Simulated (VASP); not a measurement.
# Hf2InC under strain, part 2 of 4

Aim: follow the pressure of Hf2InC through compression, expansion and shear. All runs use PBEsol. Left out of this account: 1 further run (self-consistent run: a reference on another mesh). The start is a computed cell from the Materials Project.

VASP 6.6.1; PBEsol; plane waves and PAW (Hf_pv, In_d, C).

Still holding for the runs below: Spin-orbit coupling is off here; with elements this heavy it splits and shifts levels by tenths of an eV or more.

So far, pressure (GPa): step 2 (bands, cell as listed) -2.93.

**3. Bands, volume times 1.04**

The cell is expanded evenly, with fractional positions held.

INCAR

```
SYSTEM = Hf2InC
PREC = Accurate
ENCUT = 520
EDIFF = 1E-06
NELM = 100
ISMEAR = -1
SIGMA = 0.05
LREAL = .FALSE.
ALGO = Normal
GGA = PS
NBANDS = 57
LASPH = .TRUE.
LORBIT = 11
LWAVE = .FALSE.
LCHARG = .FALSE.
KPAR = 8
```

POSCAR

```
Hf2InC
1.0
    3.3536273642      0.0000000000      0.0000000000
   -1.6768136821      2.9043264922      0.0000000000
    0.0000000000      0.0000000000     14.9677974141
Hf In C
4 2 2
Direct
    0.6666666700      0.3333333300      0.5822616500
    0.3333333300      0.6666666700      0.0822616500
    0.3333333300      0.6666666700      0.4177383500
    0.6666666700      0.3333333300      0.9177383500
    0.6666666700      0.3333333300      0.2500000000
    0.3333333300      0.6666666700      0.7500000000
    0.0000000000      0.0000000000      0.5000000000
    0.0000000000      0.0000000000      0.0000000000
```

KPOINTS

```
Automatic mesh
0
Gamma
10 10 2
0 0 0
```

KPOINTS_OPT

```
Line mode
12
Line-mode
Reciprocal
  0.00000000   0.00000000   0.00000000 GAMMA
  0.50000000   0.00000000   0.00000000 M

  0.50000000   0.00000000   0.00000000 M
  0.33333333   0.33333333   0.00000000 K

  0.33333333   0.33333333   0.00000000 K
  0.00000000   0.00000000   0.00000000 GAMMA

  0.00000000   0.00000000   0.00000000 GAMMA
  0.00000000   0.00000000   0.50000000 A

  0.00000000   0.00000000   0.50000000 A
  0.50000000   0.00000000   0.50000000 L

  0.50000000   0.00000000   0.50000000 L
  0.33333333   0.33333333   0.50000000 H

  0.33333333   0.33333333   0.50000000 H
  0.00000000   0.00000000   0.50000000 A

  0.50000000   0.00000000   0.50000000 L
  0.50000000   0.00000000   0.00000000 M

  0.33333333   0.33333333   0.00000000 K
  0.33333333   0.33333333   0.50000000 H
```

Potentials, in the order of the species: Hf_pv, In_d and C (PBE family, release 64).

Command:

```
> mpirun -np 8 vasp_std
```

Log:

```text
[banner, memory and clock lines left out]
running    8 mpi-ranks, on    1 nodes
 distrk:  each k-point on    1 cores,    8 groups
 distr:  one band on    1 cores,    1 groups

 POSCAR found type information on POSCAR HfInC
 POSCAR found :  3 types and       8 ions
 [... a notice as in an earlier step ...]

 [... a notice as in an earlier step ...]

 LDA part: xc-table for (Slater+PW92), standard interpolation
 POSCAR, INCAR and KPOINTS ok, starting setup
 FFT: planning ... GRIDC
 FFT: planning ... GRID_SOFT
 FFT: planning ... GRID
 WAVECAR not read
 entering main loop
       N       E                     dE             d eps       ncg     rms          rms(c)
DAV:   1     0.645506990544E+03    0.64551E+03   -0.34640E+04  3192   0.149E+03
DAV:   2     0.364974640143E+01   -0.64186E+03   -0.60028E+03  3288   0.425E+02
DAV:   3    -0.765071639219E+02   -0.80157E+02   -0.75587E+02  3731   0.134E+02
DAV:   4    -0.822886195526E+02   -0.57815E+01   -0.56821E+01  4336   0.324E+01
DAV:   5    -0.825316889304E+02   -0.24307E+00   -0.24261E+00  4464   0.670E+00    0.102E+02
DAV:   6    -0.733080706434E+02    0.92236E+01   -0.25011E+01  4178   0.195E+01    0.606E+01
DAV:   7    -0.734168436292E+02   -0.10877E+00   -0.64390E+00  3728   0.875E+00    0.181E+01
DAV:   8    -0.733677481681E+02    0.49095E-01   -0.56570E-01  3913   0.299E+00    0.394E+00
DAV:   9    -0.733449498038E+02    0.22798E-01   -0.11650E-01  3958   0.148E+00    0.201E+00
DAV:  10    -0.733434625626E+02    0.14872E-02   -0.22233E-02  4158   0.663E-01    0.935E-01
DAV:  11    -0.733431355959E+02    0.32697E-03   -0.34524E-03  4199   0.285E-01    0.592E-01
DAV:  12    -0.733431363060E+02   -0.71014E-06   -0.36335E-04  4197   0.720E-02    0.504E-01
DAV:  13    -0.733430589392E+02    0.77367E-04   -0.56411E-04  3925   0.777E-02    0.142E-01
DAV:  14    -0.733430480752E+02    0.10864E-04   -0.67588E-05  3855   0.289E-02    0.584E-02
DAV:  15    -0.733430464787E+02    0.15965E-05   -0.90325E-06  3575   0.902E-03    0.116E-02
DAV:  16    -0.733430467044E+02   -0.22574E-06   -0.34189E-07  2268   0.317E-03
   1 F= -.73343047E+02 E0= -.73333432E+02  d E =-.192303E-01
 Start KPOINTS_OPT (optional k-point list driver)
k-point batch [1-28\108]
       N       E                     dE             ncg
DAV:   1     0.108640109853E+04   -0.57608E+05     3200
DAV:   2    -0.165676037234E+05   -0.17654E+05     3240
DAV:   3    -0.187287949997E+05   -0.21612E+04     3696
DAV:   4    -0.188784962946E+05   -0.14970E+03     4200
DAV:   5    -0.188854813070E+05   -0.69850E+01     4496
DAV:   6    -0.188856611107E+05   -0.17980E+00     4872
DAV:   7    -0.188856650199E+05   -0.39091E-02     4720
DAV:   8    -0.188856650971E+05   -0.77214E-04     4696
DAV:   9    -0.188856650985E+05   -0.14104E-05     2960
DAV:  10    -0.188856650988E+05   -0.31066E-06     2584
[...]
k-point batch [85-108\108]
       N       E                     dE             ncg
DAV:   1     0.141496652015E+04   -0.65879E+05     2768
DAV:   2    -0.135155086709E+05   -0.14930E+05     2792
DAV:   3    -0.153247208149E+05   -0.18092E+04     3047
DAV:   4    -0.154500133330E+05   -0.12529E+03     3640
DAV:   5    -0.154559300756E+05   -0.59167E+01     3816
DAV:   6    -0.154560798138E+05   -0.14974E+00     4071
DAV:   7    -0.154560836328E+05   -0.38190E-02     4016
DAV:   8    -0.154560836930E+05   -0.60148E-04     3928
DAV:   9    -0.154560836942E+05   -0.12534E-05     2568
DAV:  10    -0.154560836945E+05   -0.27865E-06     2104
```

Elapsed: 2.6 min, on 8 MPI ranks of AMD EPYC 7R43, shared host; peak memory 4.1 GiB.

OUTCAR, selected parts (step 3):

```text
  LATTYP: Found a hexagonal cell.
 ALAT       =     3.3536273642
 C/A-ratio  =     4.4631665324

 Found     28 irreducible k-points:

   ENCUT  =  520.0 eV  38.22 Ry    6.18 a.u.   6.24  6.24 27.83*2*pi/ulx,y,z

   NELECT =      74.0000    total number of electrons

 E-fermi :   6.0807

 k-point     1 :       0.0000    0.0000    0.0000
  band No.  band energies     occupation
    ...
     30       3.3178      2.00000
     31       3.3324      2.00000
     32       3.3357      2.00000
     33       3.3357      2.00000
     34       4.4171      2.00000
     35       6.5325      0.00024
     36       7.0935      0.00000
     37       7.2719      0.00000
     38       7.2719      0.00000
     39       7.2859      0.00000
    ...

 k-point     2 :       0.1000    0.0000    0.0000
  band No.  band energies     occupation
    ...
     30       3.0579      2.00000
     31       3.3625      2.00000
     32       3.3776      2.00000
     33       4.0119      2.00000
     34       4.4423      2.00000
     35       6.5870      0.00008
     36       6.8171      0.00000
     37       6.8285      0.00000
     38       7.1874      0.00000
     39       7.4381      0.00000
    ...

  Total       -7.6444750     -7.6444750     -7.5076667      0.0000000     -0.0000000      0.0000000
  in kB      -84.0117655    -84.0117654    -82.5082603      0.0000000     -0.0000000      0.0000000
  external PRESSURE =     -83.5105971 kB  Pullay stress =       0.0000000 kB

  energy-cutoff  :      520.00
  volume of cell :      145.79
      direct lattice vectors                 reciprocal lattice vectors
     3.353627364  0.000000000  0.000000000     0.298184590  0.172156953  0.000000000
    -1.676813682  2.904326492  0.000000000     0.000000000  0.344313906  0.000000000
     0.000000000  0.000000000 14.967797414     0.000000000  0.000000000  0.066810097

 POSITION                                       TOTAL-FORCE (eV/Angst)
 -----------------------------------------------------------------------------------
      1.67681      0.96811      8.71517         0.000000     -0.000000     -0.543810
     -0.00000      1.93622      1.23128        -0.000000      0.000000     -0.543810
     -0.00000      1.93622      6.25262        -0.000000      0.000000      0.543810
      1.67681      0.96811     13.73652        -0.000000     -0.000000      0.543810
      1.67681      0.96811      3.74195        -0.000000      0.000000      0.000000
     -0.00000      1.93622     11.22585         0.000000     -0.000000      0.000000
      0.00000      0.00000      7.48390        -0.000000     -0.000000      0.000000
      0.00000      0.00000      0.00000         0.000000     -0.000000      0.000000
 -----------------------------------------------------------------------------------
    total drift:                               -0.000008      0.000005     -0.000000

  FREE ENERGIE OF THE ION-ELECTRON SYSTEM (eV)
  ---------------------------------------------------
  free  energy   TOTEN  =       -73.3430467044 eV

  energy  without entropy=      -73.3238163588  energy(sigma->0) =      -73.33343153

 total charge
# of ion       s       p       d       tot
------------------------------------------
    1        0.306   6.494   1.617   8.417
    2        0.306   6.494   1.617   8.417
    3        0.306   6.494   1.617   8.417
    4        0.306   6.494   1.617   8.417
    5        0.903   0.735   9.837  11.475
    6        0.903   0.735   9.837  11.475
    7        0.860   1.509   0.000   2.369
    8        0.860   1.509   0.000   2.369
--------------------------------------------------
tot          4.749  30.466  26.143  61.358

[... 4 parts as in an earlier step ...]

[... 7 further parts left out ...]
```

Numbers from this step:

- free energy (TOTEN): -73.3430 eV
- energy at zero smearing: -73.3334 eV
- Fermi energy: 6.081 eV
- pressure: -8.351 GPa

The electronic bands at the labelled points (eV, zero at the Fermi level; # counts the bands kept):

```
    point    #11    #12    #13    #14    #15   #16   #17   #18
        Γ   0.45   1.01   1.19   1.19   1.21  1.21  2.78  2.78
        M  -1.60  -1.51  -0.95  -0.92   1.90  2.89  2.90  3.32
        K  -1.01  -1.01  -1.00  -1.00  -0.03  1.48  1.61  1.61
        Γ   0.45   1.01   1.19   1.19   1.21  1.21  2.78  2.78
        A   0.79   0.79   1.20   1.20   1.20  1.20  2.87  2.87
        L  -1.54  -1.54  -0.94  -0.94   2.39  2.39  3.13  3.13
        H  -1.17  -1.17  -0.84  -0.84   0.65  0.65  1.55  1.55
        A   0.79   0.79   1.20   1.20   1.20  1.20  2.87  2.87
jump to L  -1.54  -1.54  -0.94  -0.94   2.39  2.39  3.13  3.13
        M  -1.60  -1.51  -0.95  -0.92   1.90  2.89  2.90  3.32
jump to K  -1.01  -1.01  -1.00  -1.00  -0.03  1.48  1.61  1.61
        H  -1.17  -1.17  -0.84  -0.84   0.65  0.65  1.55  1.55
```

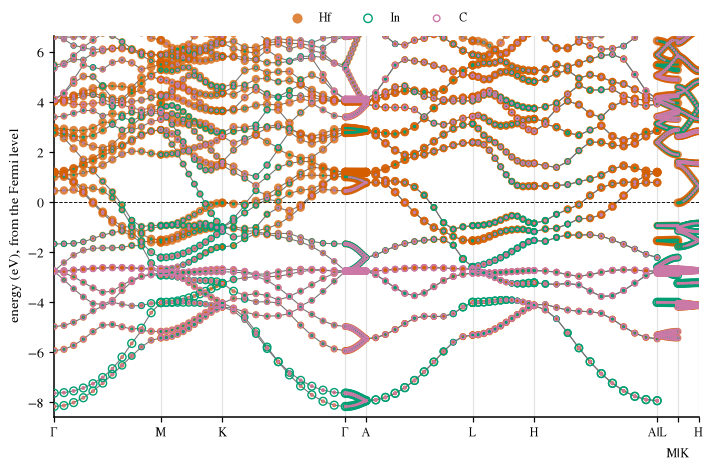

Electronic bands along the path; dots are coloured as in the legend, and their area grows with the weight.

Force by atom:

```
atom  x (eV/Å)  y (eV/Å)  z (eV/Å)   size
 Hf1     0.000     0.000    -0.544  0.544
 Hf2     0.000     0.000    -0.544  0.544
 Hf3     0.000     0.000     0.544  0.544
 Hf4     0.000     0.000     0.544  0.544
 In5     0.000     0.000     0.000  0.000
 In6     0.000     0.000     0.000  0.000
  C7     0.000     0.000     0.000  0.000
  C8     0.000     0.000     0.000  0.000
```

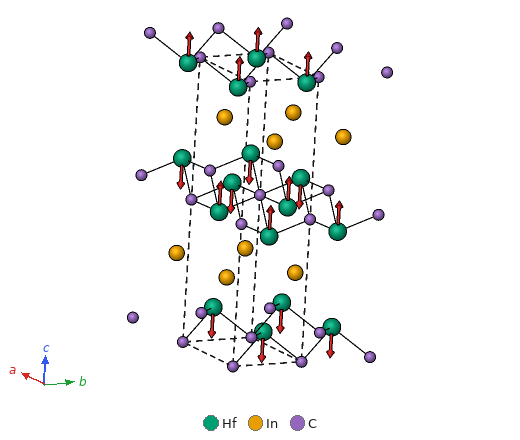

Force as arrows, the longest 0.544 eV/Å. Bonds to atoms that aren't drawn are left out. 2×2×1 cells are drawn. Some periodic images of atoms are drawn too.

 The pressure is -8.35 GPa.

**4. Bands, volume times 1.08**

The cell is expanded evenly, with fractional positions held.

INCAR is that of step 3.

POSCAR: that of step 3 with these lines changed.

```diff
@@ -2,5 +2,5 @@
 1.0
-    3.3536273642      0.0000000000      0.0000000000
-   -1.6768136821      2.9043264922      0.0000000000
-    0.0000000000      0.0000000000     14.9677974141
+    3.3960828505      0.0000000000      0.0000000000
+   -1.6980414253      2.9410940219      0.0000000000
+    0.0000000000      0.0000000000     15.1572833197
 Hf In C
```

KPOINTS is that of step 3.

KPOINTS_OPT is that of step 3.

Command:

```
> mpirun -np 8 vasp_std
```

Log:

```text
[... set-up lines as in an earlier step ...]
 entering main loop
       N       E                     dE             d eps       ncg     rms          rms(c)
DAV:   1     0.643684734680E+03    0.64368E+03   -0.34724E+04  3216   0.148E+03
DAV:   2     0.433766374178E+01   -0.63935E+03   -0.59888E+03  3240   0.425E+02
DAV:   3    -0.760936647635E+02   -0.80431E+02   -0.75708E+02  3731   0.133E+02
DAV:   4    -0.818172904986E+02   -0.57236E+01   -0.56238E+01  4312   0.320E+01
DAV:   5    -0.820642874170E+02   -0.24700E+00   -0.24648E+00  4512   0.680E+00    0.956E+01
DAV:   6    -0.729656232127E+02    0.90987E+01   -0.25079E+01  4260   0.197E+01    0.574E+01
DAV:   7    -0.730460248031E+02   -0.80402E-01   -0.64074E+00  3783   0.883E+00    0.174E+01
DAV:   8    -0.729999038798E+02    0.46121E-01   -0.59903E-01  4052   0.300E+00    0.379E+00
DAV:   9    -0.729757271277E+02    0.24177E-01   -0.13192E-01  3950   0.152E+00    0.214E+00
DAV:  10    -0.729738044557E+02    0.19227E-02   -0.25131E-02  4128   0.695E-01    0.104E+00
DAV:  11    -0.729733893872E+02    0.41507E-03   -0.40710E-03  4191   0.306E-01    0.626E-01
DAV:  12    -0.729734053173E+02   -0.15930E-04   -0.48021E-04  4196   0.793E-02    0.561E-01
DAV:  13    -0.729733098503E+02    0.95467E-04   -0.86839E-04  3841   0.906E-02    0.187E-01
DAV:  14    -0.729732840655E+02    0.25785E-04   -0.12012E-04  3992   0.366E-02    0.609E-02
DAV:  15    -0.729732829208E+02    0.11447E-05   -0.10537E-05  3502   0.104E-02    0.204E-02
DAV:  16    -0.729732827459E+02    0.17494E-06   -0.37824E-07  2290   0.350E-03
   1 F= -.72973283E+02 E0= -.72963359E+02  d E =-.198482E-01
 Start KPOINTS_OPT (optional k-point list driver)
k-point batch [1-28\108]
       N       E                     dE             ncg
DAV:   1     0.291341950291E+03   -0.57735E+05     3208
DAV:   2    -0.172134489128E+05   -0.17505E+05     3240
DAV:   3    -0.193963323393E+05   -0.21829E+04     3742
DAV:   4    -0.195499818323E+05   -0.15365E+03     4248
DAV:   5    -0.195570789174E+05   -0.70971E+01     4584
DAV:   6    -0.195572577996E+05   -0.17888E+00     4815
DAV:   7    -0.195572621266E+05   -0.43270E-02     4832
DAV:   8    -0.195572621981E+05   -0.71447E-04     4702
DAV:   9    -0.195572621995E+05   -0.14002E-05     2944
DAV:  10    -0.195572621998E+05   -0.34444E-06     2536
[...]
k-point batch [85-108\108]
       N       E                     dE             ncg
DAV:   1     0.752088520405E+03   -0.65337E+05     2737
DAV:   2    -0.141196568976E+05   -0.14872E+05     2784
DAV:   3    -0.158849593011E+05   -0.17653E+04     3101
DAV:   4    -0.160113425849E+05   -0.12638E+03     3680
DAV:   5    -0.160172691591E+05   -0.59266E+01     3976
DAV:   6    -0.160173964584E+05   -0.12730E+00     4104
DAV:   7    -0.160173992308E+05   -0.27724E-02     4088
DAV:   8    -0.160173992804E+05   -0.49687E-04     4056
DAV:   9    -0.160173992815E+05   -0.10159E-05     2568
DAV:  10    -0.160173992817E+05   -0.22584E-06     2200
```

The job ended after 2.9 min (8 MPI ranks; peak memory 4.3 GiB).

Parts of OUTCAR (step 4):

```text
  LATTYP: Found a hexagonal cell.
 ALAT       =     3.3960828505
 C/A-ratio  =     4.4631665324

 Found     28 irreducible k-points:

   dimension x,y,z NGX =    28 NGY =   28 NGZ =  120
   dimension x,y,z NGXF=    56 NGYF=   56 NGZF=  240

   ENCUT  =  520.0 eV  38.22 Ry    6.18 a.u.   6.31  6.31 28.18*2*pi/ulx,y,z

   NELECT =      74.0000    total number of electrons

 E-fermi :   5.7822

 k-point     1 :       0.0000    0.0000    0.0000
  band No.  band energies     occupation
    ...
     30       3.1012      2.00000
     31       3.1012      2.00000
     32       3.1176      2.00000
     33       3.1176      2.00000
     34       4.1571      2.00000
     35       6.1763      0.00075
     36       6.7595      0.00000
     37       6.9305      0.00000
     38       6.9305      0.00000
     39       6.9443      0.00000
    ...

 k-point     2 :       0.1000    0.0000    0.0000
  band No.  band energies     occupation
    ...
     30       2.8362      2.00000
     31       3.1409      2.00000
     32       3.1547      2.00000
     33       3.7213      2.00000
     34       4.1817      2.00000
     35       6.2429      0.00020
     36       6.4944      0.00000
     37       6.5076      0.00000
     38       6.8508      0.00000
     39       7.0889      0.00000
    ...

  Total      -12.0111360    -12.0111360    -12.0828905      0.0000000     -0.0000000      0.0000000
  in kB     -127.1118712   -127.1118712   -127.8712378      0.0000000     -0.0000000      0.0000000
  external PRESSURE =    -127.3649934 kB  Pullay stress =       0.0000000 kB

  energy-cutoff  :      520.00
  volume of cell :      151.39
      direct lattice vectors                 reciprocal lattice vectors
     3.396082851  0.000000000  0.000000000     0.294456892  0.170004766  0.000000000
    -1.698041425  2.941094022  0.000000000     0.000000000  0.340009531  0.000000000
     0.000000000  0.000000000 15.157283320     0.000000000  0.000000000  0.065974883

 POSITION                                       TOTAL-FORCE (eV/Angst)
 -----------------------------------------------------------------------------------
      1.69804      0.98036      8.82550         0.000000      0.000000     -0.872079
     -0.00000      1.96073      1.24686        -0.000000     -0.000000     -0.872079
     -0.00000      1.96073      6.33178         0.000000     -0.000000      0.872079
      1.69804      0.98036     13.91042        -0.000000      0.000000      0.872079
      1.69804      0.98036      3.78932        -0.000000      0.000000     -0.000000
     -0.00000      1.96073     11.36796         0.000000     -0.000000     -0.000000
      0.00000      0.00000      7.57864        -0.000000      0.000000     -0.000000
      0.00000      0.00000      0.00000        -0.000000      0.000000     -0.000000
 -----------------------------------------------------------------------------------
    total drift:                               -0.000008      0.000005     -0.000000

  FREE ENERGIE OF THE ION-ELECTRON SYSTEM (eV)
  ---------------------------------------------------
  free  energy   TOTEN  =       -72.9732827459 eV

  energy  without entropy=      -72.9534345042  energy(sigma->0) =      -72.96335863

 total charge
# of ion       s       p       d       tot
------------------------------------------
    1        0.297   6.460   1.571   8.328
    2        0.297   6.460   1.571   8.328
    3        0.297   6.460   1.571   8.328
    4        0.297   6.460   1.571   8.328
    5        0.900   0.706   9.835  11.441
    6        0.900   0.706   9.835  11.441
    7        0.856   1.485   0.000   2.341
    8        0.856   1.485   0.000   2.341
--------------------------------------------------
tot          4.701  30.222  25.952  60.876

[... 4 parts as in an earlier step ...]

[... 6 further parts left out ...]
```

This step gave:

```yaml
free_energy_toten: -72.9733 eV
energy_at_zero_smearing: -72.9634 eV
fermi_energy: 5.782 eV
pressure: -12.74 GPa
```

Electronic bands along the path, in eV, zero at the Fermi level; # counts the bands kept:

```
    point    #11    #12    #13    #14    #15   #16   #17   #18
        Γ   0.39   0.98   1.15   1.15   1.16  1.16  2.66  2.66
        M  -1.54  -1.45  -0.95  -0.92   1.78  2.75  2.78  3.17
        K  -1.00  -1.00  -0.99  -0.99  -0.02  1.43  1.52  1.52
        Γ   0.39   0.98   1.15   1.15   1.16  1.16  2.66  2.66
        A   0.75   0.75   1.16   1.16   1.16  1.16  2.74  2.74
        L  -1.48  -1.48  -0.94  -0.94   2.25  2.25  3.01  3.01
        H  -1.15  -1.15  -0.84  -0.84   0.63  0.63  1.47  1.47
        A   0.75   0.75   1.16   1.16   1.16  1.16  2.74  2.74
jump to L  -1.48  -1.48  -0.94  -0.94   2.25  2.25  3.01  3.01
        M  -1.54  -1.45  -0.95  -0.92   1.78  2.75  2.78  3.17
jump to K  -1.00  -1.00  -0.99  -0.99  -0.02  1.43  1.52  1.52
        H  -1.15  -1.15  -0.84  -0.84   0.63  0.63  1.47  1.47
```

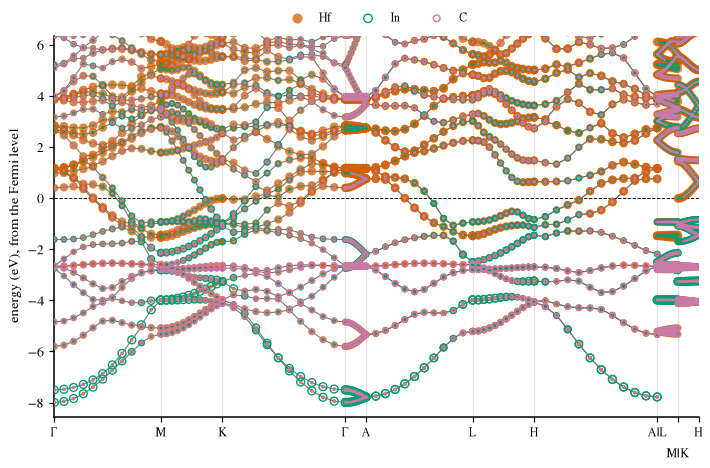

Electronic bands along the path; dots are coloured as in the legend, and their area grows with the weight.

Force by atom:

```
atom  x (eV/Å)  y (eV/Å)  z (eV/Å)   size
 Hf1     0.000     0.000    -0.872  0.872
 Hf2     0.000     0.000    -0.872  0.872
 Hf3     0.000     0.000     0.872  0.872
 Hf4     0.000     0.000     0.872  0.872
 In5     0.000     0.000     0.000  0.000
 In6     0.000     0.000     0.000  0.000
  C7     0.000     0.000     0.000  0.000
  C8     0.000     0.000     0.000  0.000
```

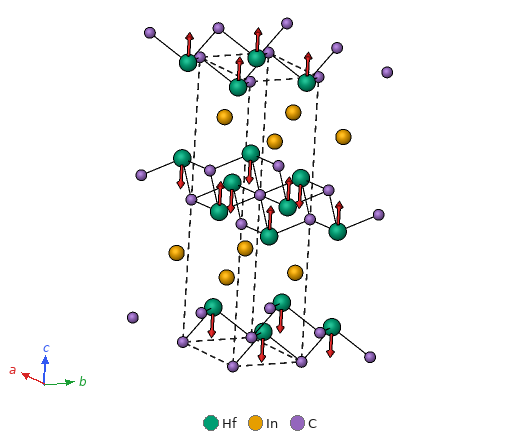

Force as arrows, the longest 0.872 eV/Å. Bonds to atoms that aren't drawn are left out. 2×2×1 cells are drawn. Some periodic images of atoms are drawn too.

 The pressure is -12.74 GPa.

[end of part 2 of 4]

[Lines on the potential files, build, host, timing and source positions are cut from VASP's logs without a mark.]

[Logs are printed without paths, hosts, clocks, repeated set-up lines and the standing remarks that a program may print on its own settings, such as how far it seeks lower states.]

[Hosts, paths, dates, database ids (printed as entryN), source tags and the programs' standing remarks are cut or masked in the printed files.]

[A measured line is paired with the nearest computed mode of its activity, which favours agreement.]

[In band tables of VASP the shares of atoms and orbitals are scaled to a sum of 1 inside the atoms' spheres.]
